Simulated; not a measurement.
# Which band structure is which?

AgCl and AgBr in one structure type (Fm3̄m), both computed with PBEsol. They differ in one element alone, Cl and Br, which stand in one column of the periodic table. Each panel has its zero at its own valence-band top.

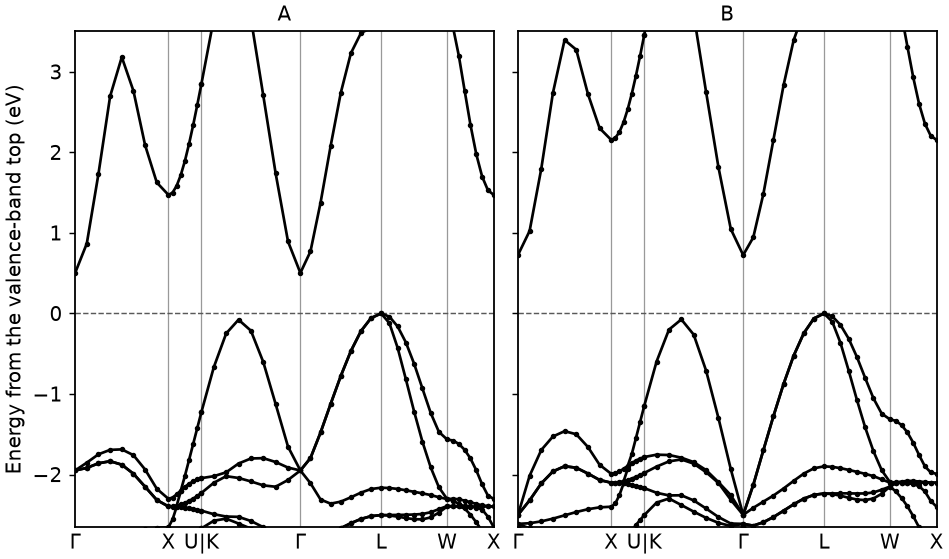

**Which panel shows which compound? The gap falls down the column in these runs.**

A is AgBr and B is AgCl.

| compound | a (Å) | gap on the path (eV) | kind | valence top | conduction bottom |
| --- | --- | --- | --- | --- | --- |
| AgCl | 5.47 | 0.72 | indirect | L | Γ |
| AgBr | 5.74 | 0.50 | indirect | L | Γ |

Both gaps are indirect on this path. Spin–orbit coupling is left out, which matters most for the heaviest of them.

Wall times of the underlying runs (PBEsol, 2 atoms, cutoff 420 eV), all on 4 threads of Arm Neoverse V1, shared host:

| run | formula | k-mesh | dense mesh | wall time |
| --- | --- | --- | --- | --- |
| SCF | AgCl | 8×8×8 | – | 0.83 s |
| SCF, dense-mesh levels and bands, from a saved state | AgCl | 8×8×8 | 18×18×18 | 2.3 s |
| SCF | AgBr | 10×10×10 | – | 0.86 s |
| SCF, dense-mesh levels and bands, from a saved state | AgBr | 10×10×10 | 16×16×16 | 2 s |
